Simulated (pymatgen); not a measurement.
# Neutron powder lines of ZrGeTe

ZrGeTe is tetragonal, space group P4/nmm (No. 129). This is a computed pattern, not a measured one: kinematic neutron intensities for neutrons of 1.622 Å from 5° to 65°, with B factors of 0.8 to 1.4 Å², nuclear scattering alone. Lines under 0.5 % of the strongest are left out.

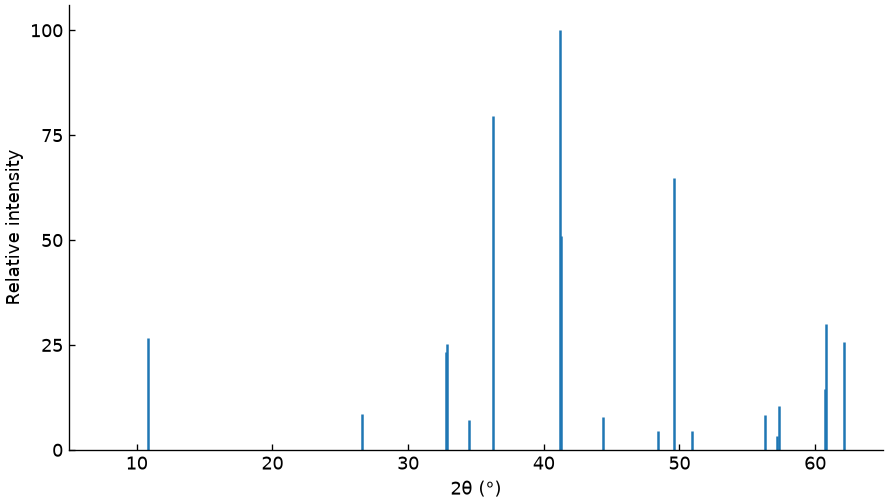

**Which spacing of lattice planes gives the strongest line?** d = λ / (2 sin θ) = 1.6220 / (2 × sin 20.580°) = 2.307 Å; the planes are (112).

**Where would the line at 62.15° stand with neutrons of 1.15 Å?** The spacing stays at 1.571 Å, so sin θ = 1.15 / (2 × 1.571) = 0.3660 and 2θ = 42.9°.

**(200) stands at 49.61° and (001) at 10.82°. What are a and c of this tetragonal cell?** (200) gives a = d√(h² + k²) = 1.933 × 2.000 = 3.87 Å; (001) gives c = d = 8.599 Å.

The run (pymatgen, neutron powder pattern, ZrGeTe) took 2.3 s on 1 thread of Arm Neoverse N1, shared host.
